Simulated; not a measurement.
# Lattice vibrations of CaRh₂P₂ along high-symmetry lines

CaRh₂P₂ (space group I4/mmm, No. 139), with a = 3.979 Å and c = 9.651 Å. The plot shows phonons computed with PBEsol by density-functional perturbation theory on 4 × 4 × 4 wavevectors (a plane-wave cutoff of 420 eV and 12 × 12 × 12 k-points), at the computed lattice constants. Dots mark the points of the path between which the lines are smooth curves.

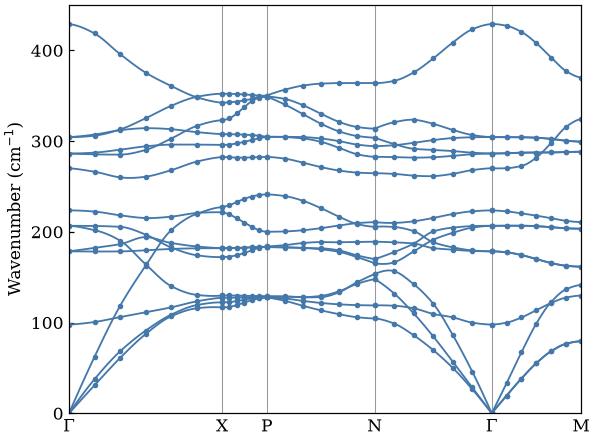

The primitive cell holds five atoms, which makes 15 branches: three acoustic ones and 12 optical ones. Along Γ–M, for example, the two lowest branches coincide: they are the transverse acoustic pair, which reaches 79.3 cm⁻¹ at M. The zero-point energy comes to 41 meV per atom.

Run time: 4.1 min on 1 × NVIDIA GB200 (shared by up to 2 runs) with 16 threads of Arm Neoverse V2, shared host (DFPT phonons and electron-phonon coupling, PBEsol, CaP2Rh2, 5 atoms, k-mesh 12×12×12, cutoff 420 eV, q-mesh 4×4×4, dense mesh 20×20×20).
